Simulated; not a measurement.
## STM study: LiPb(110) (Pm-3m bulk, 5 atomic planes (those closer than 0.6 Å count as one), 10 Å, LiPb-terminated)

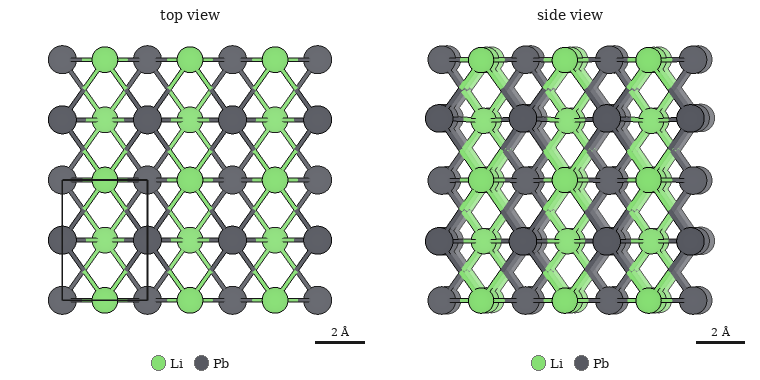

The relaxed structure from above and from the side.

These are results of an electronic-structure code, DFT PBE, scalar-relativistic, plane waves, PAW, not measurements. Cutoff 420 eV, 17 × 12 k-points, Gaussian smearing 0.1 eV, dipole correction. The slab is a cut without reconstruction beyond its cell, at the source's lattice constants, with its lower half held fixed and the rest relaxed. No spin polarisation. Spin–orbit coupling is left out; with Pb it can shift levels and gaps. The run couldn't confirm all of its levels under its output density. The run warns that the functional's potential is rough in the thin density of the vacuum, where the tip is; weak contrasts and barriers may feel it.

Images follow the Tersoff–Hamann model: the current is the local density of the sample's states between the Fermi level and the bias, at the tip's centre. Bias windows are sharp sums over the levels of the k mesh.

Input

```yaml
crystal:
  lattice:
    - [3.522, 0.0, 0.0]
    - [0.0, 4.98086017, 0.0]
    - [0.0, 0.0, 27.9617202183]
  atoms:
    - { symbol: Li, position: [0.5, 0.0, 0.3218686093] }
    - { symbol: Pb, position: [0.0, 0.5, 0.3218686093] }
    - { symbol: Li, position: [0.5, 0.5, 0.4109342996] }
    - { symbol: Pb, position: [0.0, 0.0, 0.4109342996] }
    - { symbol: Li, position: [0.5, 0.0, 0.5031040976] }
    - { symbol: Pb, position: [0.0, 0.5, 0.5021110164] }
    - { symbol: Li, position: [0.5, 0.5, 0.5918440316] }
    - { symbol: Pb, position: [0.0, 0.0, 0.5956668539] }
    - { symbol: Li, position: [0.5, 0.0, 0.683341713] }
    - { symbol: Pb, position: [0.0, 0.5, 0.6836606186] }
basis:
  ecutwfc: 420.0
  fft_grid_basis: typed
kpoints:
  mp_grid: { grid: [17, 12, 1] }
hamiltonian:
  xc: pbe
  pseudopotentials: { kind: paw }
scf:
  occupations: { method: gaussian, width: 0.1 }
output:
  forces: true
  eigenvalues: true
  band_densities:
    - { e_range: [-2.0, -1.0] }
    - { e_range: [-1.0, -0.5] }
    - { e_range: [-0.5, -0.25] }
    - { e_range: [-0.25, 0.0] }
    - { e_range: [0.0, 0.25] }
    - { e_range: [0.25, 0.5] }
    - { e_range: [0.5, 1.0] }
    - { e_range: [1.0, 1.5] }
  band_residual_tolerance: 1.0e-05
  write_potential: true
  elf: true
  write_density: true
  volumetric_format: npy
efield:
  axis: 3
  dipole_correction: true
  ramp_width: 0.04
checkpoint:
  read: start.run
  write: ck
  compress: false
  write_wavefunctions: false
  write_every: 100000
```

Launched as:

```sh
dft run input.yaml --threads 1 --pin off --max-ram 2211MiB --backend cpu --events-out ev --progress --plain --runs-dir out
```

Cost without the relaxation before it: 7.4 min on 1 thread of Arm Neoverse N1, with other jobs on the host, peak memory 1.3 GiB.

## 1. One image

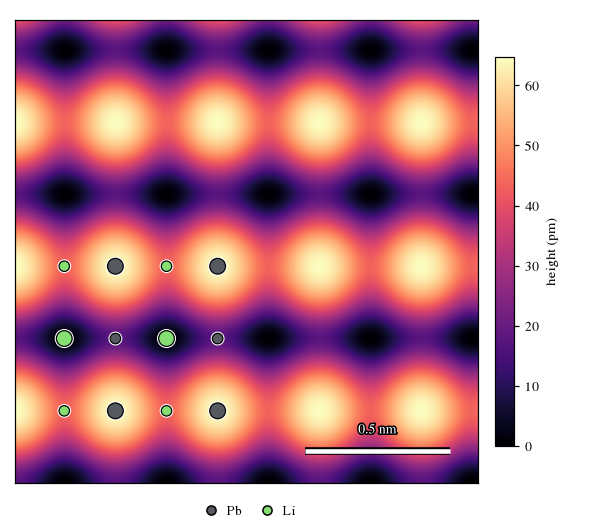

Constant-current image at a set point of 2.3 × 10⁻⁴ e/Å³ of this surface, sample bias −0.50 V. The atoms seen from above are drawn over one corner (deeper ones smaller).

Question: Assign the bright and dark features to the surface structure.

Answer: The brightest spots lie over the top Pb atoms; the darkest points are over the top Li atoms. The corrugation is 65 pm at a mean tip height of 3.0 Å.

## 2. Approach curves

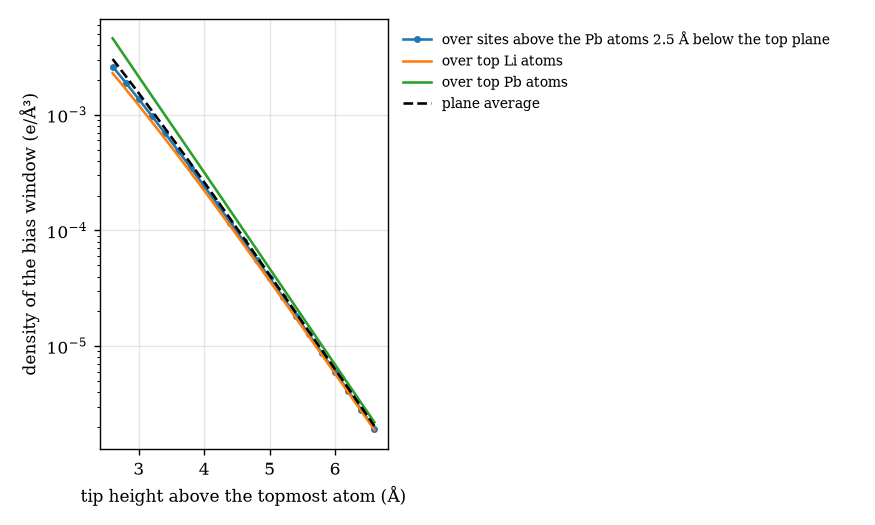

Approach curves over this surface at a sample bias of +1.50 V.

Question: How fast does the current decay, and what apparent barrier height does that imply?

Answer: Near 4 Å the plane average falls as exp(−1.81 z/Å), a factor of 6.1 per ångström, which gives an apparent barrier of 3.1 eV (0.952 eV Å² times the slope squared). The vacuum level lies 3.69 eV above zero bias. The upper edge of the window lies 2.19 eV under it. The apparent barrier is above 2.19 eV. At 4 Å the 0.50 eV of states nearest the upper edge carry 42 % of the density.

## 3. Barrier map

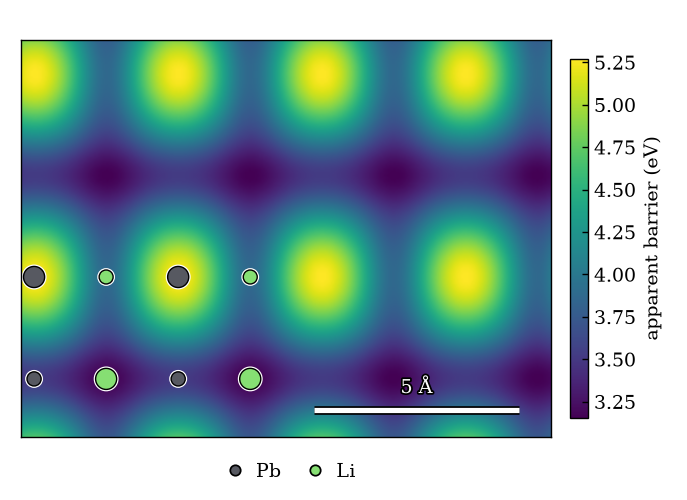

Map of the apparent barrier height, 0.952 eV Å² × (d ln I/dz)², 3.0 Å above this surface at −0.25 V; lighter colours are higher.

Question: Where is the apparent barrier highest and lowest, and over what range?

Answer: It is highest, 5.3 eV, over the top Pb atoms, and lowest, 3.2 eV, over the top Li atoms. The vacuum level lies 3.69 eV above zero bias.

## 4. Bias series

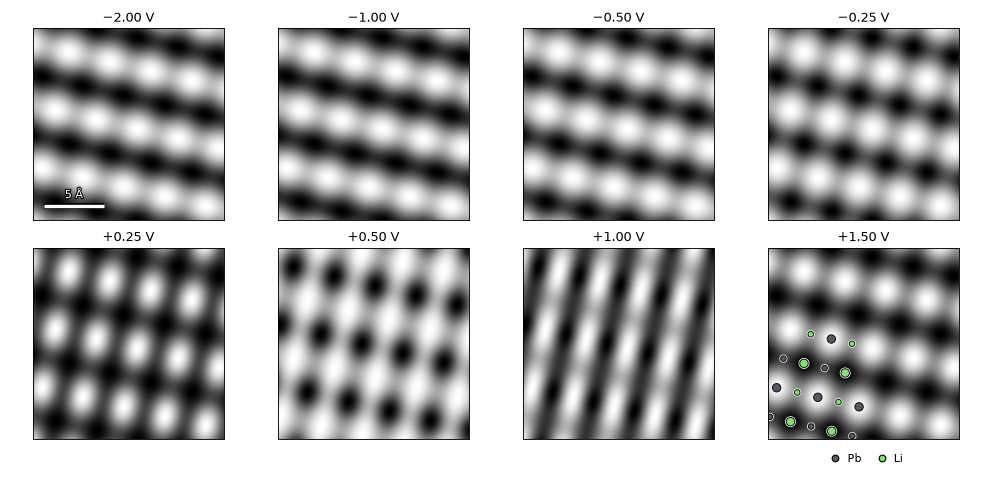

Constant-current images of this surface at 8 sample biases, each on its own colour scale; the last has the atoms seen from above drawn over one corner (deeper ones smaller).

Question: How do the images change with bias?

Answer:
```json
{"bias": "−2.00 V", "set point (e/Å³)": "3.1 × 10⁻⁵", "corrugation": "22 pm", "brightest over": "top Pb atoms"}
{"bias": "−1.00 V", "set point (e/Å³)": "2.3 × 10⁻⁵", "corrugation": "25 pm", "brightest over": "top Pb atoms"}
{"bias": "−0.50 V", "set point (e/Å³)": "9.7 × 10⁻⁶", "corrugation": "32 pm", "brightest over": "top Pb atoms"}
{"bias": "−0.25 V", "set point (e/Å³)": "3.5 × 10⁻⁶", "corrugation": "36 pm", "brightest over": "top Pb atoms"}
{"bias": "+0.25 V", "set point (e/Å³)": "9.2 × 10⁻⁶", "corrugation": "4 pm", "brightest over": "top Pb atoms"}
{"bias": "+0.50 V", "set point (e/Å³)": "2.5 × 10⁻⁵", "corrugation": "6 pm", "brightest over": "sites above the Pb atoms 2.5 Å below the top plane"}
{"bias": "+1.00 V", "set point (e/Å³)": "5.9 × 10⁻⁵", "corrugation": "6 pm", "brightest over": "top Pb atoms"}
{"bias": "+1.50 V", "set point (e/Å³)": "1.0 × 10⁻⁴", "corrugation": "16 pm", "brightest over": "top Pb atoms"}
```

The slab has states at the Fermi level, so this model gives a current down to small biases. Its work function (top face) is 3.69 eV.

The weakest contrasts here depend on the k mesh and on the tip.
